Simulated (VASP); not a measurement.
# How Al expands on heating

Aluminum (Al, space group Fm3̄m, No. 225); a = 4.011 Å. Computed with PBEsol phonons from VASP in the quasi-harmonic approximation.

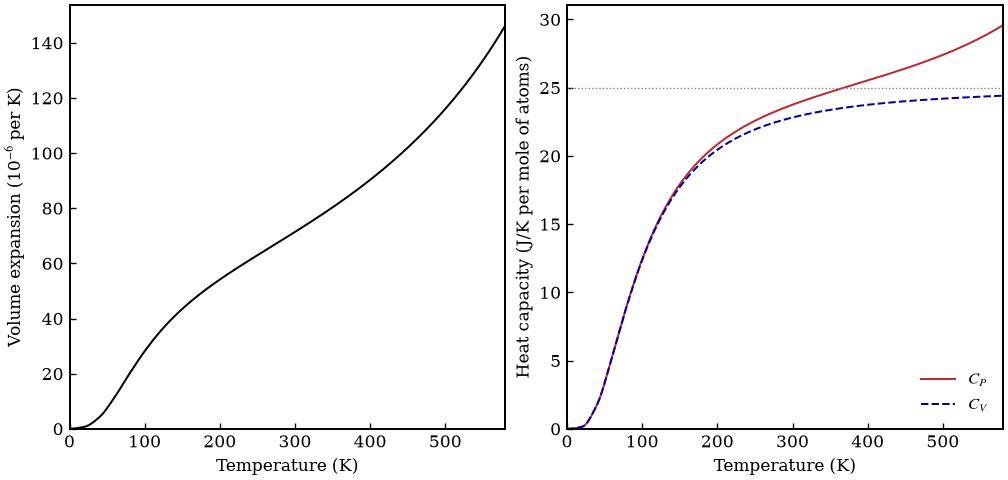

At 300 K the volume grows by 71.4 × 10⁻⁶ per kelvin, which is 23.8 × 10⁻⁶ for a length. At 580 K the heat capacity at constant pressure exceeds that at constant volume by 5.2 J/K per mole of atoms. These are quasi-harmonic values: phonons at several volumes, no other anharmonic effects.

Wall times in the study that this comes from, which may hold more runs than are used here (VASP, PBEsol, Al, cutoff 400 eV), all on 12 MPI ranks of Intel Xeon Platinum 8375C at 2.90GHz (Ice Lake), shared host:

| run | atoms | k-mesh | supercell | runs | wall time |
| --- | --- | --- | --- | --- | --- |
| cell relaxation | 1 | 14×14×14 | – | 8 | 1.8 to 4.6 s each |
| finite displacements | 64 in the unit cell | 4×4×4 | 4×4×4 | 6 | 14 to 18 min each |
